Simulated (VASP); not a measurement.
## Electronic structure of ScF$_{3}$ in real space

```
Sc F
1.0
     2.87239   -1.65838   -2.34641
     0.00000    3.31675   -2.34641
     2.87239    1.65838    2.34641
Sc F
1 3
Cartesian
  0.0000 0.0000 0.0000
  4.3085 -0.8290 -1.1732
  4.3085 4.1458 -1.1732
  0.0002 1.6584 -1.1732
```

Space group Pm-3m.

These are results of VASP Kohn-Sham DFT of a periodic cell, PBE, VASP PAW PBE potentials, recommended in VASP, not measurements.

The density is the valence pseudo-density of a PAW calculation; it isn't the true density close to the nuclei.

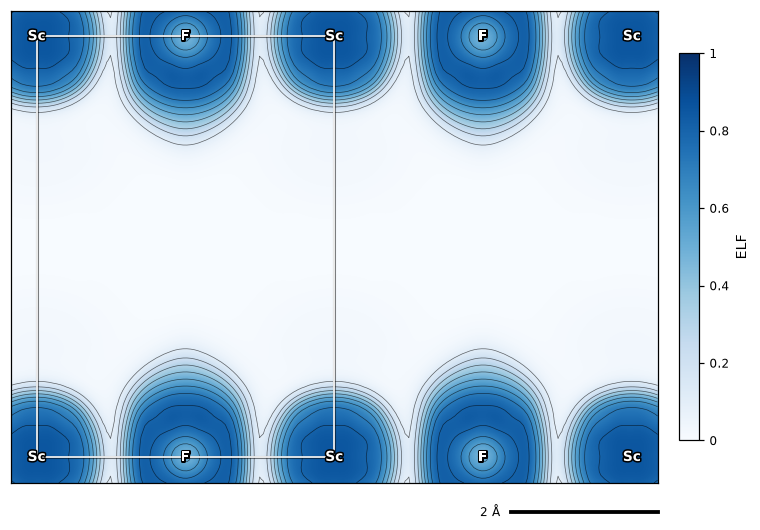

Figure 1. ELF on the (110) plane of the conventional cell.

Read the bonding off the picture.

- The plane passes through Sc and F nuclei.
- Sc–F (2.03 Å): the ELF peaks at about 0.80 in the valence shell of F, 0.6 Å from its nucleus, and drops to about 0.10 between the two atoms: no shared electron pair shows on this line.
- The features right at Sc lie inside the PAW spheres, where the map follows smoothed inner orbitals and isn't to be read closely.

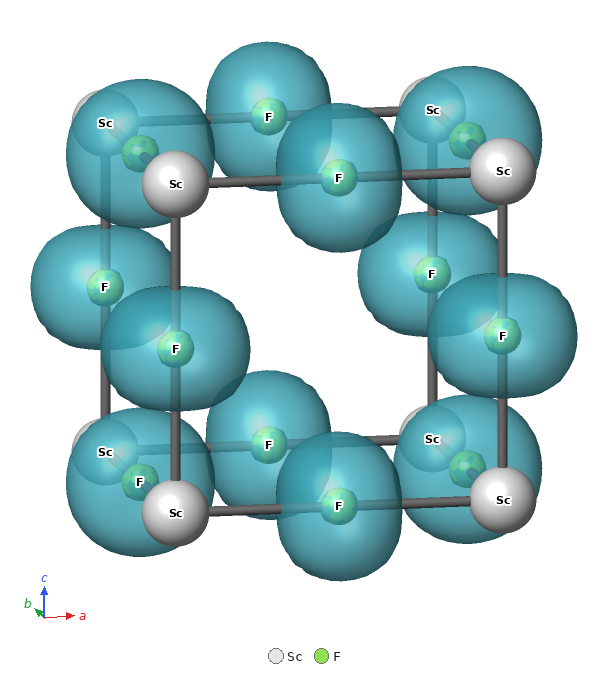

Figure 2. Isosurface of the ELF at 0.65 (cyan), seen slightly off an axis. Core shells and regions of very low density are left out. Sticks mark near contacts.

What do the ELF domains correspond to?

The ELF exceeds this value in three regions wrapped around F (the valence shell of each), counted in one cell of 4 atoms. Regions shared between cells count once.

Does the calculation give a band gap?

It is gapped, with a Kohn–Sham gap of 6.1 eV on the k-point mesh (the band edges may lie off the mesh, which would make the gap smaller).

The PBE single point behind this (4 atoms in its input) took 68 s of wall time on one MPI rank of Intel Xeon Platinum 8375C (Ice Lake). Launch command: `mpirun -np 1 vasp_std > vasp.out`. The host was shared with other jobs.
